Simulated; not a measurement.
# Atoms in KRuF₆

KRuF₆, trigonal, space group R3̄m (No. 166), a = 7.595 Å and c = 7.381 Å. This is the relaxed structure, by PBEsol.

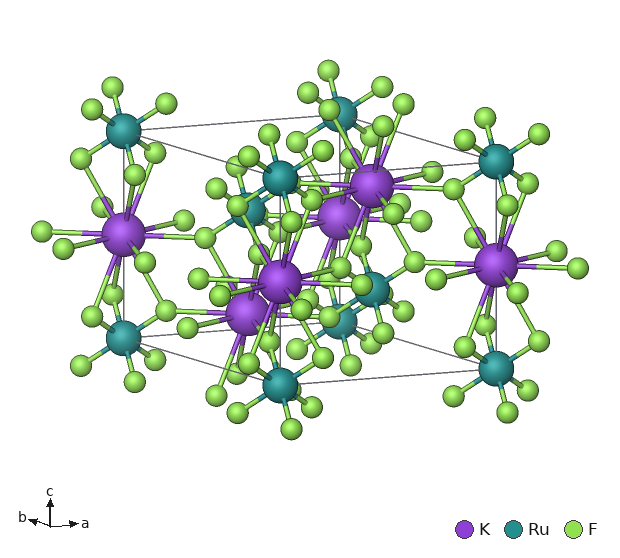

The frame is the conventional cell. Atoms beyond the cell are drawn where they complete the neighbours of those inside.

Around each K lie twelve F, 2.88–2.99 Å away. Around each Ru lie six F, at the corners of an octahedron, 1.87 Å away. No two RuF₆ octahedra have an atom in common. Each F is bound to two K and one Ru. The bonds link all atoms into one three-dimensional net.

The conventional cell holds 3 formula units in 368.7 Å³, which makes a density of 3.43 g/cm³. Whether KRuF₆ takes this structure at room conditions isn't tested here.

Measured cost: 2.2 min on 1 thread of Arm Neoverse V2, shared host (cell relaxation, PBEsol, spin-polarised, KRuF6, 8 atoms, k-mesh 6×6×6, cutoff 420 eV).
